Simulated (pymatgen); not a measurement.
# Site occupancy in a powder pattern: Br for F in ClF₃

ClF₃, orthorhombic, space group Pnma (No. 62); a = 8.820 Å, b = 6.090 Å and c = 4.520 Å. Kinematic patterns for Mo Kα radiation (0.7107 Å), with 5 %, 30 % and 50 % of the F atoms replaced at random by Br. Each pattern is scaled to its strongest line.

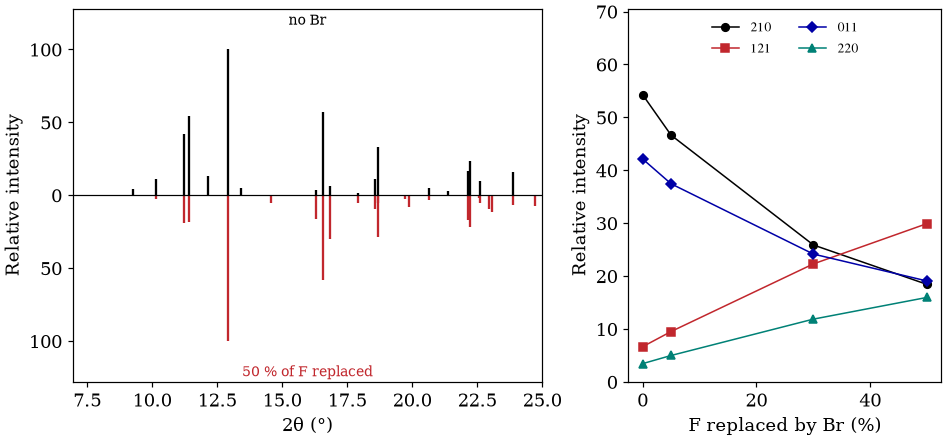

(210) at 11.42° changes most, from 54 % of the strongest line to 18 %. Br has 35 electrons, F 9, so the site scatters X-rays more strongly, and lines in which it adds to or cancels the other atoms grow or fade. The cell was kept fixed, so the lines stay where they are; in a real solid solution the lattice constants would change too and shift them.

Unless a measurement is named, the values are calculated.

Measured cost of the runs behind these results (pymatgen, X-ray powder pattern, ClF3): 4 runs, 1.5 to 1.6 s each, on 1 thread of Arm Neoverse V1, shared host.
